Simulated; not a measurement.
# Thermal expansion of ZnCu

ZnCu in the cubic space group Pm3̄m, with a = 2.911 Å. Computed with PBE+D3(BJ) phonons from the program in the quasi-harmonic approximation.

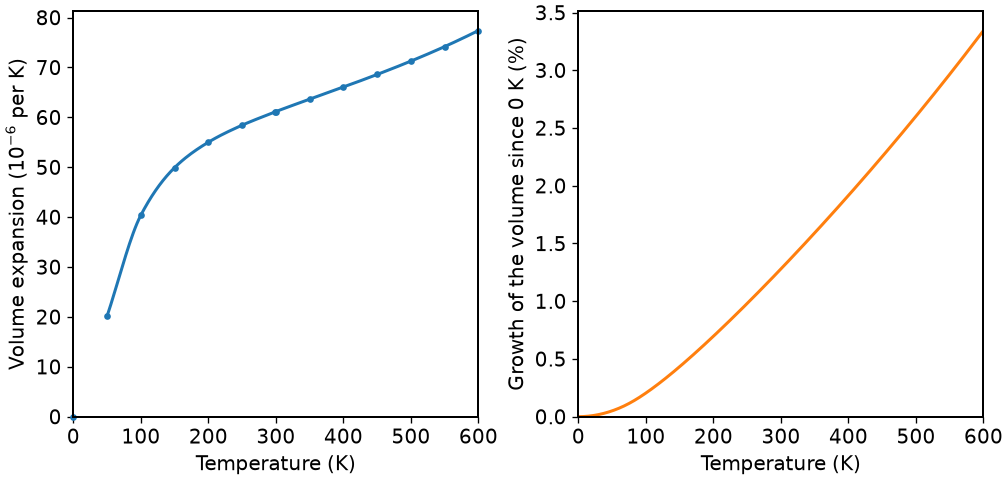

At 300 K the volume grows by 61.2 × 10⁻⁶ per kelvin, which is 20.4 × 10⁻⁶ for a length. From 0 to 600 K the volume grows by 3.34 % in all. These are quasi-harmonic values: phonons at several volumes, no other anharmonic effects.

Run time: 51 min on 8 threads of Arm Neoverse V1, shared host (DFPT phonons and thermal expansion, PBE+D3(BJ), ZnCu, 2 atoms, k-mesh 16×16×16, cutoff 487.2 eV, q-mesh 4×4×4).
